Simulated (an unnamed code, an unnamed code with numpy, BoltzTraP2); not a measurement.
**MgO (Periclase): polar coupling, polarons and model mobilities**

Aim: how strongly do carriers in MgO (Periclase) couple to the lattice, and what mobility can be expected?

Method: DFT PBEsol, scalar-relativistic, plane waves, PAW, in the unnamed code.

The experiments to compare with:

For MgO, rocksalt (wedged single crystal slab, 295 K), “Infrared Optical Properties of Ferropericlase (Mg1-xFexO): Experiment and Theory” (2007, arxiv:0704.2267) gives, by infrared reflectance, oscillator fit: infrared mode (TO phonon at Gamma (T1u)) 396.5 cm⁻¹.

This is a report of a sequence of runs, with most program output left out.

The database entry behind the starting cell differs from later determinations by our own check (about 0.1 % long), so it need not match the best structure at ambient conditions.

**1. The structure**

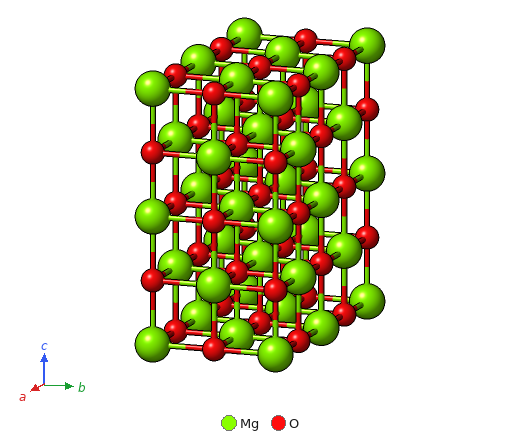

The cell as given, slightly off an axis (magnesium green, oxygen red). 2×1×2 cells are drawn. This picture shows the conventional cell, with its axes. Some periodic images of atoms are drawn too.

**2. The cell as tabulated**

The cell keeps its given size, so that the results do not carry the functional's error in volume. Symmetry or small forces leave the ions in place.

input.yaml reads:

```yaml
crystal:
  lattice:
    - [0.0, 2.1085, 2.1085]
    - [2.1085, 0.0, 2.1085]
    - [2.1085, 2.1085, 0.0]
  atoms:
    - { symbol: Mg, position: [0.0, 0.0, 0.0] }
    - { symbol: O, position: [0.5, 0.5, 0.5] }
kpoints:
  mp_grid: { grid: [10, 10, 10] }
hamiltonian:
  xc: pbesol
scf:
  occupations: { method: gaussian, width: 0.02 }
output:
  forces: true
  stress: true
  eigenvalues: true
  populations: true
  write_density: true
  write_potential: true
  elf: true
  volumetric_format: npy
```

On the command line:

```console
> dft run input.yaml --threads 4 --pin off --max-ram 9216MiB --backend cpu --events-out ev --progress --plain --runs-dir out
```

Wall time 0.42 s (4 threads of Arm Neoverse V2, shared host); peak memory 0.26 GiB.

Numbers from this step:

```yaml
free_energy: -2475.8714 eV
pressure: -0.3211 GPa
energy_per_atom: -1237.9357 eV
volume_per_atom: 9.374 Å³
vbm_k: 0, 0, 0
cbm_k: 0, 0, 0
gap_on_the_ground_state_mesh: 4.600 eV
direct_gap_on_the_ground_state_mesh: 4.600 eV
```

At this level the gap is 4.60 eV on the k-mesh of the self-consistent run, which can miss the band edges.

**3. Curvature at the band edges**

The curvature is taken from levels at small steps around each extremum, in 13 directions and at two step lengths.

input.yaml, the sections that differ from step 2:

```yaml
scf:
  occupations: { method: gaussian, width: 0.01 }
  n_extra_bands: 8
output:
  eigenvalues: true
  eigenstates:
    kpoints:
      - [0.0, 0.0, 0.0]
      - [0.0, 0.002684626, 0.002684626]
      - [0.002684626, 0.0, 0.002684626]
      - [0.002684626, 0.002684626, 0.0]
      - [0.001898317, 0.001898317, 0.003796634]
      - [-0.001898317, 0.001898317, 0.0]
      - [0.001898317, 0.003796634, 0.001898317]
      - [-0.001898317, 0.0, 0.001898317]
      [... 98 more points cut here ...]
checkpoint:
  read: start.run
  write: ck
  compress: false
  write_wavefunctions: false
  write_every: 100000
# crystal, kpoints, hamiltonian: as in step 2
```

Wall time 0.66 s (4 threads); peak memory 0.25 GiB; 2 s of CPU time.

Numbers from this step:

- gap: 4.600 eV
- least direct gap at the extrema: 4.600 eV

Principal masses from central differences at 0.008 and 0.03 1/Å; none where several bands meet, where no mass tensor could be fitted or where the gap at the point is too small for a parabola. Band extrema:

```csv
band,point,k1,k2,k3,valleys in the zone,degeneracy,E - E_VBM (eV),direct gap there (eV),m1 (m_e),m2 (m_e),m3 (m_e),DOS mass of one valley (m_e),conductivity mass (m_e),non-parabolicity (1/eV)
conduction,Γ,0,0,0,1,1,4.6,4.6,0.34,0.34,0.34,0.34,0.34,-
valence,Γ,0,0,0,1,3,0,4.6,-,-,-,-,-,-
```

The refined gap is 4.600 eV, within a few meV of the value on the ground-state mesh. The valence top is threefold here, which spin–orbit coupling would split.

**4. Deformation potentials**

Levels of different cells share no zero. Differences between bands need none; single edges are taken against the potential at the nuclei and a deep semicore band.

This step: DFT PBEsol, scalar-relativistic, plane waves, PAW (unnamed code with numpy post-processing).

This step gave:

```
bulk modulus                            : 156.1 GPa
conduction volume potential             : -6.088 eV, from the deepest semicore band
valence volume potential                : 3.494 eV, from the deepest semicore band
C11                                     : 289.7 GPa
C12                                     : 89 GPa
C44                                     : 144 GPa
shear deformation potential b           : 0.73 eV (Bir-Pikus, valence band at Γ)
shear deformation potential d           : -4.314 eV (Bir-Pikus, valence band at Γ)
effective acoustic potentials           : 6.09, 6.12 eV, electrons and holes, as the scattering model takes them: the volume part, with a shear part where a uniaxial potential or b and d were obtained; below cubic symmetry the r.m.s. over the strain directions that were run, each counted once
volume deformation potential of the gap : -9.581 eV, dE_gap/dlnV
pressure coefficient of the gap         : 61.4 meV/GPa
```

Central differences at +-0.005; hydro per unit volume strain; trig: xy = yz = xz; mean over a degenerate set; potential at the nuclei: smooth potential under a Gaussian of 0.2 Å, mean over atoms; neither reference gives absolute potentials. Deformation, by row:

```csv
strain,band,point,kx (Å⁻¹),ky (Å⁻¹),kz (Å⁻¹),"dE/d(strain), from the electrostatic potential at the nuclei (eV)",the same from the deepest semicore band (eV),lowest branch less the mean (eV),highest branch less the mean (eV)
hydro,conduction,Γ,0,0,0,-7.936,-6.088,-,-
hydro,valence,Γ,0,0,0,1.645,3.494,0,0
zz,conduction,Γ,0,0,0,-7.941,-6.086,-,-
zz,valence,Γ,0,0,0,1.639,3.495,-0.73,1.459
trig,conduction,Γ,0,0,0,-0.017,-0.019,-,-
trig,valence,Γ,0,0,0,0.005,0.004,-14.95,7.473
```

One per cent more volume, by uniform scaling, moves the gap of 4.60 eV by -96 meV.

**5. Linear response at Γ**

The response to fields and displacements at Γ gives ε∞, the Born charges and the optical modes.

This step: DFT PBEsol, scalar-relativistic, plane waves, PAW (unnamed code).

input.yaml, the sections that differ from step 3:

```yaml
scf:
  occupations: { method: fixed }
output:
  eigenvalues: true
phonons:
  method: dfpt
  dielectric: true
  rigid_motions: translations
# crystal, kpoints, hamiltonian: as in step 3
# checkpoint: removed
```

Wall time 2.8 s (4 threads); peak memory 0.33 GiB; 9.6 s of CPU time.

This step gave:

```yaml
gamma_frequencies: 0, 0, 0, 385.7, 385.7, 385.7 cm⁻¹ (negative: imaginary), no LO-TO term
point_group: m-3m
```

ε∞:

```
3.25 0.00 0.00
0.00 3.25 0.00
0.00 0.00 3.25
```

ε₀ (ions relaxed, fixed cell):

```
10.43  0.00  0.00
 0.00 10.43  0.00
 0.00  0.00 10.43
```

Born charge (rows field, columns displacement) (e), principal values of the symmetric part by kind of site:

```csv
atom,atoms with these values,low,middle,high,mean
Mg1,1,1.98,1.98,1.98,1.98
O2,1,-1.98,-1.98,-1.98,-1.98
```

In full for O2:

```
-1.98  0.00  0.00
 0.00 -1.98  0.00
 0.00  0.00 -1.98
```

Transverse modes. Infrared lines, with heights relative to the strongest:

```csv
position (cm⁻¹),label,"IR intensity ((D/A)^2/amu), degenerate modes summed, relative"
386,T1u,100
```

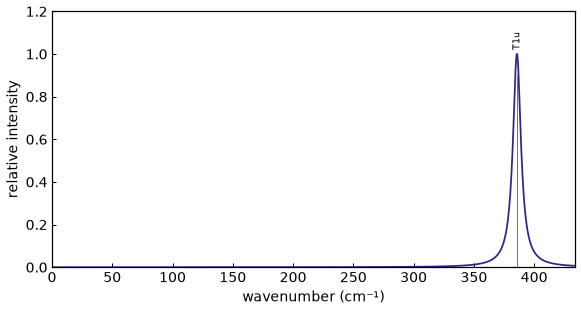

The infrared spectrum, broadened with Lorentzians of width 8 cm⁻¹; bars mark the lines.

No LO-TO term; unit eigenvectors of the mass-weighted matrix. Modes at Γ, with each element's share of the kinetic energy:

```csv
mode,frequency (cm⁻¹),symmetry,Mg %,O %
1,0.0,T1u,60,40
2,0.0,T1u,60,40
3,0.0,T1u,60,40
4,385.7,T1u,40,60
5,385.7,T1u,40,60
6,385.7,T1u,40,60
```

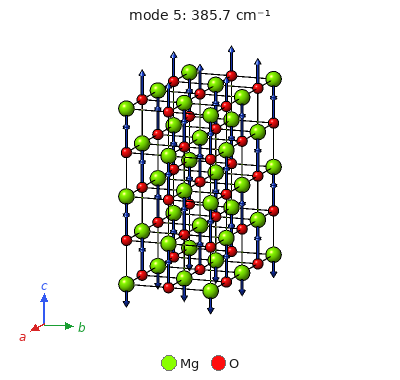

Displacement patterns of mode 5 at Γ; arrows are exaggerated. 2×1×2 conventional cells are drawn. Some periodic images of atoms are drawn too.

The ions raise the dielectric constant from 3.25 to 10.4, as means over the axes. At Γ itself the modes leave out the LO-TO term; with it the longitudinal polar modes lie above their transverse partners.

**6. Polaron and mobility models**

The masses and dielectric data now enter closed formulas: Feynman's polaron for polar coupling, and, with the potentials and the stiffness, relaxation times for acoustic, polar and impurity scattering.

This step: DFT PBEsol, scalar-relativistic, plane waves, PAW (unnamed code with numpy post-processing).

Numbers from this step:

```yaml
electron_hydrogenic_level: 42.5 meV, effective-mass donor or acceptor, conductivity mass and static constant
electron_bohr_radius: 16.2 Å
```

Parabolic valleys; elastic rates added, polar scattering with in-scattering (Rode's ladder). Electrons at 300 K, model:

```csv
n = N_ionised (cm^-3),mobility (cm²/Vs),|S| (uV/K),conductivity (S/cm),power factor (uW/cm K²)
1.00e15,341,908,0.0546,0.0451
1.00e16,334,711,0.535,0.27
1.00e17,298,517,4.78,1.28
1.00e18,209,327,33.5,3.59
1.00e19,112,138,180,3.44
1.00e20,80.2,41,1290,2.17
```

Isotropic Froehlich model, one effective LO mode; binding, v, w, mass and radius near 0 K, while the mobility takes v and w at 300 K. Polarons, by row:

```csv
carrier,Froehlich alpha,alpha hw (meV),Feynman binding energy (meV),v,w,model mass v²/w² (band masses),radius (Å),Hellwarth mobility at 300 K (cm²/Vs)
electron,1.56,133,137,3.13,2.74,1.31,23,91.3
hole,4.2,359,386,3.7,2.27,2.66,4.84,2.49
```

300 K, model. Table of mobility, electron, mobility by carriers:

```csv
carriers (cm^-3),"mobility, electron, mobility (cm²/Vs)"
1.0e15,341
1.0e16,334
1.0e17,298
1.0e18,209
1.0e19,112
1.0e20,80.2
```

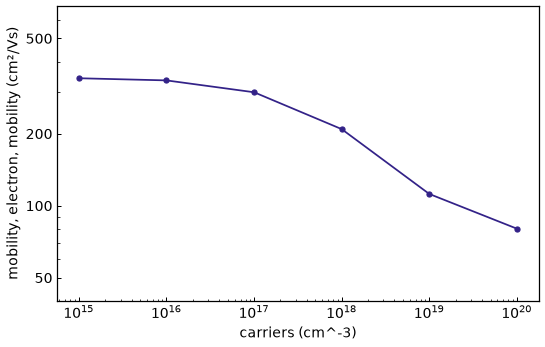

Mobility, electron, mobility, plotted against carriers.

Models at n = N_ionised = 1e16 cm^-3; no intervalley or optical deformation scattering. The electron mobility by temperature; values in cm²/Vs:

```csv
temperature (K),Hellwarth polaron,acoustic,polar optical,impurity,total
100,27200,41200,3.0e5,11700,7150
150,1430,22400,11300,18600,4370
200,348,14600,2120,26200,1580
300,91.3,7930,361,42800,334
400,48.4,5150,138,61200,133
500,33.5,3690,75.9,81000,73.8
700,22.1,2230,38.1,1.2e5,37.3
```

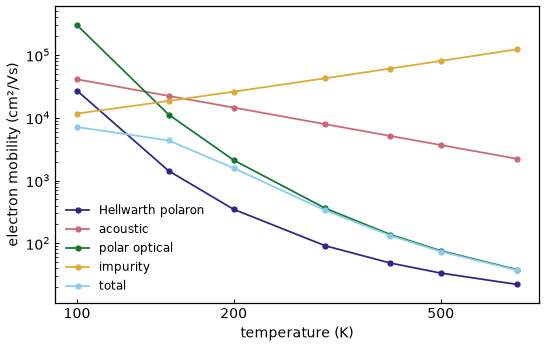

Electron mobility against temperature.

Models at n = N_ionised = 1e16 cm^-3; no intervalley or optical deformation scattering. Table of hole mobility, Hellwarth polaron by temperature:

```csv
temperature (K),"hole mobility, Hellwarth polaron (cm²/Vs)"
100,749
150,39.5
200,9.66
300,2.49
400,1.31
500,0.917
700,0.637
```

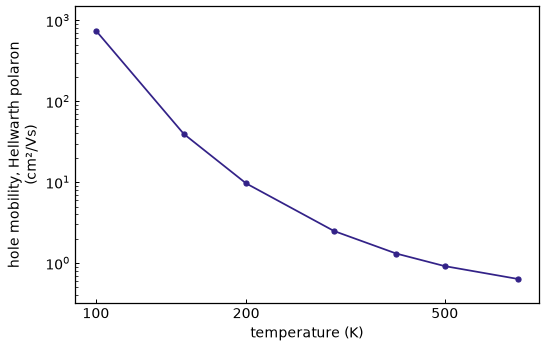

Hole mobility, Hellwarth polaron against temperature.

Formulas: α = (e²/4πε₀ħ)(1/ε∞ − 1/ε₀)√(m/2ħω) with the density-of-states mass of one valley; Feynman's variational v and w at temperature (Ōsaka), with Hellwarth's mobility on the conductivity mass; acoustic rate ∝ D² kT g(E)/C; Brooks–Herring impurities; elastic rates added at each energy, and the polar term solved with its in-scattering on Rode's ladder of energies E ± ħω; hydrogenic level 13.6 eV · m/ε₀² on the conductivity mass. The relaxation-time rows were computed again from the same inputs, since a first pass had left out the in-scattering and read low.

The models took:

| Property | Result |
| --- | --- |
| masses from | DFT PBEsol, scalar-relativistic, plane waves, PAW  |
| coupling from | DFT PBEsol, scalar-relativistic, plane waves, PAW  |
| ε∞ | 3.248  |
| ε static | 10.43  |
| LO energy | 85.68 meV, effective (Hellwarth-Biaggio B) |
| longitudinal modulus | 324.7 GPa |
| potential reference | deepest semicore band  |
| electron DOS mass | 0.34 m_e, one valley and band |
| electron conductivity mass | 0.34 m_e |
| electron valleys or bands | 1  |
| electron deformation potential | 6.09 eV (0.5 at least) |
| hole DOS mass | 2.47 m_e, one valley and band |
| hole conductivity mass | 2.25 m_e |
| hole valleys or bands | 3  |

**7. Summary of results**

```json
{
  "electron polaron": "α = 1.56, binding 137 meV, Hellwarth mobility (polar modes) 91.3 cm²/Vs at 300 K",
  "hole polaron": "α = 4.2, binding 386 meV, Hellwarth mobility (polar modes) 2.49 cm²/Vs at 300 K",
  "electron mobility, model, 300 K, 1e17 cm⁻³": "298 cm²/Vs",
  "electron hydrogenic level": "42.5 meV, effective-mass donor or acceptor, conductivity mass and static constant",
  "electron bohr radius": "16.2 Å"
}
```

What this shows: The relaxation-time mobilities include in-scattering, computed again from the inputs after a first pass without it. Both carriers couple with intermediate strength, and form large polarons of raised mass. No relaxation-time mobility is given for the hole: its polar coupling is too strong for a scattering picture. The continuum model cannot tell whether a carrier traps itself on a few atoms, as holes do in many halides and oxides. Two models stand side by side: the polaron model dresses the carrier and counts polar modes alone, while the relaxation-time model keeps the bare mass and adds acoustic and impurity scattering, so their mobilities need not agree. Hellwarth's formula also reads low where kT is well under the phonon energy, by about 3kT/2ħω. For electrons at 300 K and 1e16 cm⁻³ the polar optical scattering limits the model's mobility. These are closed-form models on parabolic, isotropic bands, good for trends. They leave out intervalley, optical deformation and piezoelectric scattering, so where polar coupling is weak the mobilities can be several times too high, for holes up to ten times. Semilocal functionals usually give gaps that are too small, and light masses that are too light along with them. Without spin–orbit coupling the valence top is threefold; the coupling would split off one band and change the heavy-hole masses. Heavy hole masses rest on level differences of a few meV, which the changing plane-wave count disturbs at this cutoff; they can be off by a quarter.

Calculation against experiment:

| quantity | measured | PBEsol |
| --- | --- | --- |
| infrared mode, TO phonon at Gamma (T1u) (cm⁻¹) | 396.5 | 386 (-2.7 %) |

Measured values from arxiv:0704.2267 (2007).

Verdict: The infrared mode is off by -2.7 %: good agreement. The grades are ours: good and fair within 3 and 7 % for the infrared mode. Zero-point motion and thermal motion (measured at up to 295 K) are not in the computed infrared mode.

[Launcher and loader lines and one remark on files are left out of these logs.]

[Logs are printed without paths, hosts, clocks, repeated set-up lines and the standing remarks that a program may print on its own settings, such as how far it seeks lower states.]

[Hosts, paths, dates, database ids (printed as entryN), source tags and the programs' standing remarks are cut or masked in the printed files.]
